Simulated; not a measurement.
# The band structure of Cu₂O

Cuprite (Cu₂O) (space group Pn3̄m, No. 224), a = 4.260 Å. These bands were computed with PBEsol (a plane-wave cutoff of 1252 eV and 5 × 5 × 5 k-points). Dots are the computed points. Zero is the top of the valence band.

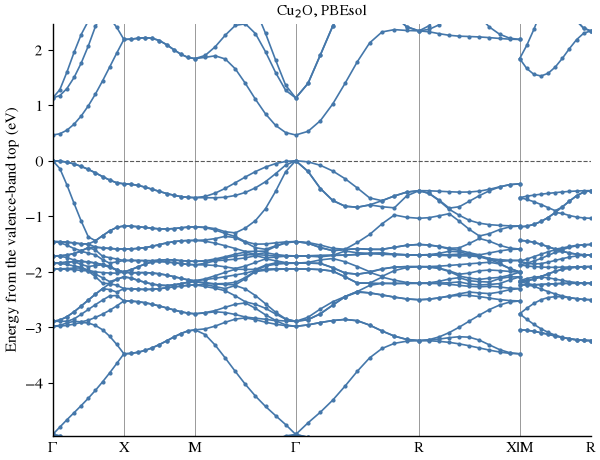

Both band edges lie at Γ on this path. The smallest gap on the path, 0.46 eV, is a vertical one to within 0.01 eV. Gaps from PBEsol tend to fall short of measured ones, often by a third or more.

```
point  highest filled (eV)  lowest empty (eV)  difference (eV)
    Γ                 0.00               0.46             0.46
    X                −0.42               2.18             2.60
    M                −0.67               1.84             2.50
    R                −0.54               2.34             2.88
```

Measured cost: 63 s on 4 threads of Intel Xeon at 2.70GHz, shared host (SCF, optical response and bands, PBEsol, Cu2O, 6 atoms, k-mesh 5×5×5, cutoff 1251.7 eV, dense mesh 6×6×6).
